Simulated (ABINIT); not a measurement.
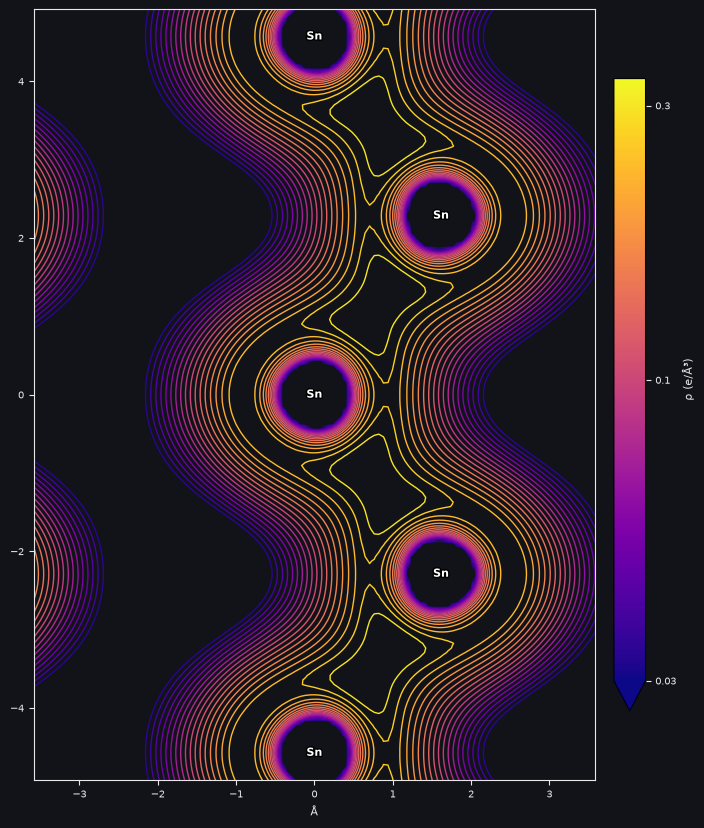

Figure. Sn. Valence charge density (pseudo) on the (101) plane of the conventional cell.

Space group Fd-3m.

Theory: Kohn-Sham DFT of a periodic cell, LDA-PZ, JTH PAW LDA v2.0 sp (ABINIT).

Q: Interpret the plot.

A: The plane passes through Sn nuclei. Sn–Sn (2.80 Å): ρ at the midpoint is about 0.33 e/Å³. Between the atoms the lowest density in this plane is 0.01 e/Å³.

Run time: the LDA-PZ band structure behind this (2 atoms in its input) took 33 s of wall time on one thread of Arm Neoverse V1. Command: `abinit run.abi > log 2>&1`. The host was shared, so the time is rough.
